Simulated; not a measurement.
# Atoms in TlBiSe₂

TlBiSe₂, trigonal, space group R3̄m (No. 166), with a = 4.204 Å and c = 21.750 Å. The picture shows the structure after relaxing cell and atoms with LDA.

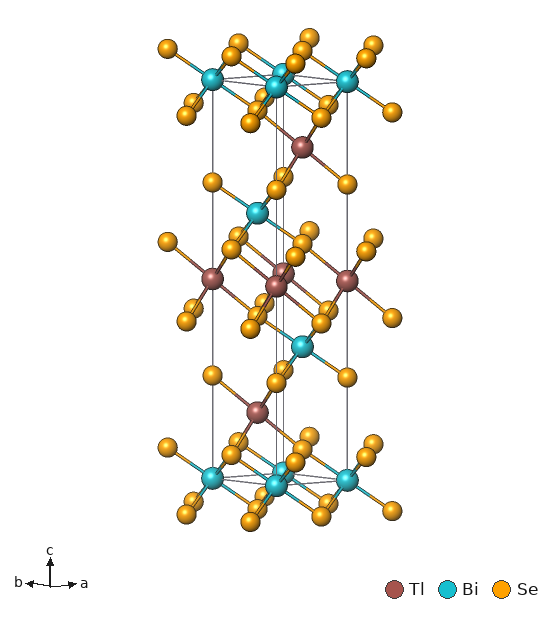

The frame is the conventional cell. Atoms beyond the cell are drawn where they complete the neighbours of those inside.

Each Tl has six Se neighbours, 3.13 Å away, at the corners of a distorted octahedron. Each Bi has six Se neighbours, 2.93 Å away, at the corners of an octahedron. The TlSe₆ octahedra share edges with one another. The BiSe₆ octahedra share edges with one another. Each Se is bound to three Bi and three Tl. Taken together, the bonds run through the whole crystal in three dimensions.

With 3 formula units in a cell of 332.9 Å³ the density is 8.55 g/cm³.

The run (cell relaxation, LDA, TlBiSe2, 4 atoms, k-mesh 9×9×9, cutoff 420 eV) took 84 s on 4 threads of Arm Neoverse N1, shared host.
